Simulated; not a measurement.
# The cluster Mg3H3 (doublet): one molecule under many settings

How do the results and run time of the cluster Mg3H3 (doublet) respond when the settings are drawn wide?

Method: the settings change from run to run; program: unnamed code, Gaussian basis.

### 1 The relaxed structure

An earlier PBE-D4 in a triple-zeta def2 set relaxation fixed the geometry.

6 atoms, charge 0, spin multiplicity 2.

Atoms are counted from 1 here; the program's logs count them from 0.

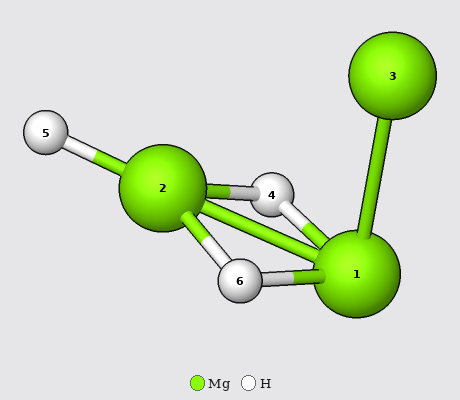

The structure; magnesium green, hydrogen white; atoms are numbered from 1 in the order of the file.

### 2 wB97M-V/cc-pVDZ

This run has atoms shaken by 0.08 Å, the search for lower states set to light.

Contents of in.yaml:

```yaml
crystal:
  periodic: [false, false, false]
  atoms:
    - {symbol: Mg, position_ang: [-0.483373, 1.811656, 0.023419]}
    - {symbol: Mg, position_ang: [0.347773, -0.856298, -0.508706]}
    - {symbol: Mg, position_ang: [-0.783102, 0.128593, 2.645446]}
    - {symbol: H, position_ang: [-1.153744, 0.231868, -0.738799]}
    - {symbol: H, position_ang: [0.864659, -2.261131, -1.115189]}
    - {symbol: H, position_ang: [1.124146, 1.043382, -0.178971]}
basis:
  gaussian: {orbitals: cc-pVDZ}
magnetization: {spin_polarized: true, initial_magnetization: 1}
hamiltonian: {xc: {name: wB97M-V}}
scf: {lower_state_search: light}
```

The run is started by

```bash
$ dft run in.yaml --threads 4 --pin off --events-out ev --progress --plain --max-ram 3916MiB
```

Log (excerpt; [...] marks lines left out):

```text
Functional definition: wB97M-V
  name "wB97M-V"
  cite "Mardirossian & Head-Gordon, J. Chem. Phys. 144, 214110 (2016) doi:10.1063/1.4952647"
  cite "Becke, J. Chem. Phys. 107, 8554 (1997) doi:10.1063/1.475007"
  cite "Vydrov & Van Voorhis, J. Chem. Phys. 133, 244103 (2010) doi:10.1063/1.3521275"
  # Of w^i u^j: cxij and so on, Table III.
[...]
  gx(w, u) = 1 - cx + cx01*u + cx10*w
  gss(w, u) = css00 + css04*u^4 + css10*w + css20*w^2 + css43*w^4*u^3
  gos(w, u) = cos00 + cos10*w + (cos20 + cos21*u)*w^2 + (cos60 + cos61*u)*w^6
[...]
      + integral(e_c_pw_mod_opposite_spin*gos(b97_w_opposite, b97_u_opposite)) + vv10(b, c)
618 factors; integrals over basis functions are off by at most 9.7e-4 eV
255 factors; integrals over basis functions are off by at most 3.9e-5 eV
[...]
mean field -16378.99064075 eV, -601.9168039689 hartree, gradient 2.8e-5 eV, S^2 0.751569; 0 other end points of the search recorded, 0 dependent functions left out
reference -16378.99069672 eV, -601.9168060258 hartree; 20, 19 occupied and 49, 50 virtual orbitals, 618 factors
Total energy: -16378.99069672 eV, -601.9168060258 hartree
```

Run time: 6.5 s. Hardware: 4 threads of Arm Neoverse V2, shared host.

⟨S²⟩ 0.752.

### 3 B2PLYP/STO-3G

Set apart from the defaults: atoms shaken by 0.03 Å, a grid of angular degree 11, a point charge of 0.50 e beside it, high accuracy.

Contents of in.yaml:

```yaml
crystal:
  periodic: [false, false, false]
  atoms:
    - {symbol: Mg, position_ang: [-0.504547, 1.793370, 0.025904]}
    - {symbol: Mg, position_ang: [0.352215, -0.770849, -0.654376]}
    - {symbol: Mg, position_ang: [-0.771302, 0.241364, 2.625889]}
    - {symbol: H, position_ang: [-1.218763, 0.193614, -0.756010]}
    - {symbol: H, position_ang: [0.825763, -2.419276, -1.034322]}
    - {symbol: H, position_ang: [1.179571, 0.839264, -0.121065]}
basis:
  gaussian: {orbitals: STO-3G, final_grid: {core_spheres: 5, valence_spheres: 4, degree: 11}, point_charges: [{charge: 0.50, position_ang: [5.852, 0.147, 0.764]}]}
magnetization: {spin_polarized: true, initial_magnetization: 1}
hamiltonian: {xc: {name: B2PLYP}}
accuracy: high
```

Same command.

Log (excerpt; [...] marks lines left out):

```text
Functional definition: B2PLYP
  name "B2PLYP"
  cite "Grimme, J. Chem. Phys. 124, 034108 (2006) doi:10.1063/1.2148954"
  cite "Becke, Phys. Rev. A 38, 3098 (1988) doi:10.1103/PhysRevA.38.3098"
  cite "Lee, Yang & Parr, Phys. Rev. B 37, 785 (1988) doi:10.1103/PhysRevB.37.785"
[...]
542 factors; integrals over basis functions are off by at most 1.7e-8 eV
[...]
mean field -16159.96303114 eV, -593.8676877782 hartree, gradient 5.9e-8 eV, S^2 0.753502; 0 other end points of the search recorded, 0 dependent functions left out
3 core orbitals not correlated: weight in the atoms' cores, before any rotation towards them, 1.000 or more for the frozen orbitals, at most 0.000 for the correlated occupied ones
reference -16159.96304025 eV, -593.8676881128 hartree; 17, 16 occupied and 10, 11 virtual orbitals, 542 factors
second order -3.91928756 eV of doubles, -0.00000000 eV of singles
Total energy: -16161.02124789 eV, -593.9065765263 hartree
```

It took 0.3 s on 4 threads of Arm Neoverse V2, shared host.

⟨S²⟩ 0.754.

### 4 SVWN5/def2-mTZVPP

Options: relativity set to scalar.

Contents of in.yaml:

```yaml
crystal:
  periodic: [false, false, false]
  atoms:
    - {symbol: Mg, position_ang: [-0.452151, 1.803456, 0.038950]}
    - {symbol: Mg, position_ang: [0.364263, -0.775631, -0.689881]}
    - {symbol: Mg, position_ang: [-0.721280, 0.258893, 2.607891]}
    - {symbol: H, position_ang: [-1.230372, 0.246545, -0.737278]}
    - {symbol: H, position_ang: [0.856099, -2.372260, -1.085557]}
    - {symbol: H, position_ang: [1.183442, 0.839008, -0.134126]}
basis:
  gaussian: {orbitals: def2-mTZVPP}
magnetization: {spin_polarized: true, initial_magnetization: 1}
hamiltonian: {xc: {name: SVWN5}, pseudopotentials: {relativity: scalar}}
scf: {omitted_lower_state_checks: [starts]}
output: {forces: true}
```

The command is unchanged.

Log (excerpt; [...] marks lines left out):

```text
Functional definition: SVWN5
  name "SVWN5"
  cite "Dirac, Proc. Camb. Phil. Soc. 26, 376 (1930) doi:10.1017/S0305004100016108"
  cite "Slater, Phys. Rev. 81, 385 (1951) doi:10.1103/PhysRev.81.385"
  cite "Vosko, Wilk & Nusair, Can. J. Phys. 58, 1200 (1980) doi:10.1139/p80-159"
[...]
729 factors; their error is unknown
[...]
mean field -16324.68105450 eV, -599.9209634866 hartree, gradient 2.5e-5 eV, S^2 0.751179; 0 other end points of the search recorded, 0 dependent functions left out
[...]
reference -16324.68110410 eV, -599.9209653093 hartree; 20, 19 occupied and 37, 38 virtual orbitals, 729 factors
Total energy: -16324.68110410 eV, -599.9209653093 hartree
Relativity: scalar
Atom 0 at    -0.452151     1.803456     0.038950 Å, force     0.067356    -0.151230    -0.112382 eV/Å
Atom 1 at     0.364263    -0.775631    -0.689881 Å, force    -0.089156     0.332247     0.025031 eV/Å
Atom 2 at    -0.721280     0.258893     2.607891 Å, force     0.025983    -0.017527    -0.085162 eV/Å
Atom 3 at    -1.230372     0.246545    -0.737278 Å, force     0.044506    -0.096587     0.079712 eV/Å
Atom 4 at     0.856099    -2.372260    -1.085557 Å, force    -0.018687     0.043451     0.029690 eV/Å
Atom 5 at     1.183442     0.839008    -0.134126 Å, force    -0.030001    -0.110354     0.063111 eV/Å
Dipole moment:    -0.204821     0.398871     0.422063 e Å
Checks for a lower state left out: starts
```

It took 0.4 s on 4 threads of Arm Neoverse V2, shared host.

Largest force 0.345 eV/Å, dipole 2.96 D, ⟨S²⟩ 0.751.

### 5 The runs in one table

```csv
level,charge,multiplicity,geometry,functions,energy (eV),time
wB97M-V/cc-pVDZ,0,2,shaken,69,-16378.991,6.5 s
B2PLYP/STO-3G,0,2,"shaken, point charge",30,-16161.021,0.3 s
SVWN5/def2-mTZVPP,0,2,relaxed,57,-16324.681,0.4 s
```

### 6 What came out

```
quantity                   value
    runs                       3
quickest    B2PLYP/STO-3G, 0.3 s
 slowest  wB97M-V/cc-pVDZ, 6.5 s
```

In words: The runs differ in state or geometry as well as level, so their energies can't be set against each other. wB97M-V/cc-pVDZ took 22 times as long as B2PLYP/STO-3G. The jobs differ in tasks and options as well as level. At the PBE-D4/def2-TZVP geometry and in the same state, the sound runs without point charges leave forces up to 0.34 eV/Å (SVWN5/def2-mTZVPP).
